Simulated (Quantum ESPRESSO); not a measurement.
# Bands of GaP along high-symmetry lines

GaP in the trigonal space group R3̄m, with a = 3.806 Å and c = 19.062 Å. These bands were computed with PBEsol in Quantum ESPRESSO (a plane-wave cutoff of 612 eV and 6 × 6 × 6 k-points). Dots are the computed points. Zero is the top of the valence band.

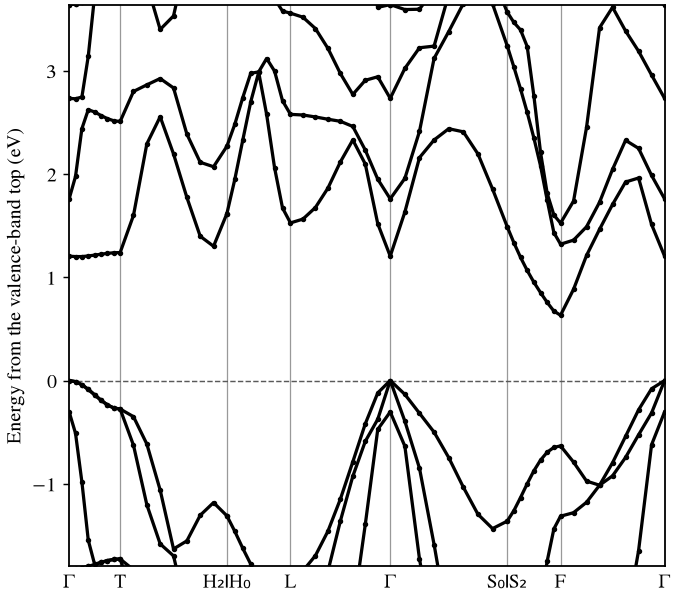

On the lines shown, the highest filled state is at Γ, the lowest empty one at F. The gap between them is 0.63 eV and indirect; the smallest vertical gap is 1.20 eV, at Γ. Gaps from PBEsol tend to fall short of measured ones, often by a third or more. This is not the usual form of GaP, which has the space group F4̄3m.

Cost of the run (Quantum ESPRESSO's pw.x, bands at fixed density, PBEsol, GaP, 4 atoms, cutoff 45 Ry): 45 s of wall time on 4 MPI ranks of Arm Neoverse V2, shared host. The earlier runs whose files it reads are not counted.

[This study's Quantum ESPRESSO runs used version 7.5.]
